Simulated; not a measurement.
# SrHfN₂: crystal structure

SrHfN₂ (space group R3̄m, No. 166); a = 3.291 Å and c = 17.447 Å. This is the relaxed structure, by LDA.

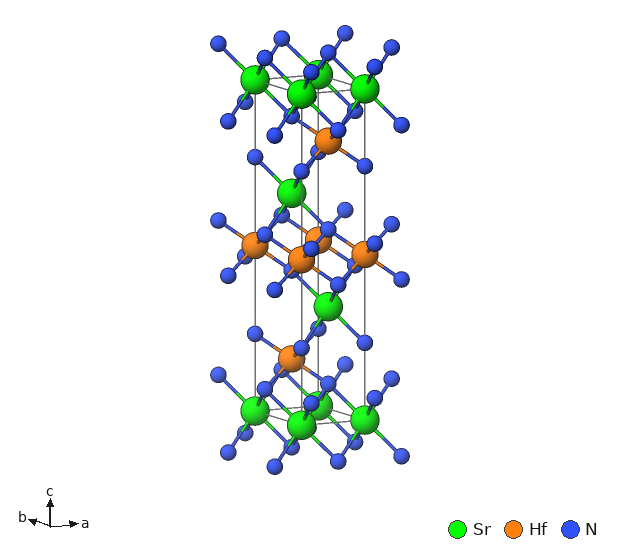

The frame is the conventional cell. Atoms beyond the cell are drawn where they complete the neighbours of those inside.

**How many N atoms surround each Sr, and how far away?** Six N, 2.58 Å away.

**How many N atoms surround each Hf, and how are they arranged?** Six N, at the corners of an octahedron, 2.23 Å away.

Whether SrHfN₂ takes this structure at room conditions isn't tested here.

Run time: 15 s on 4 threads of Intel Xeon Platinum 8488C (Sapphire Rapids), shared host (cell relaxation, LDA, SrHfN2, 4 atoms, k-mesh 12×12×12, cutoff 420 eV).
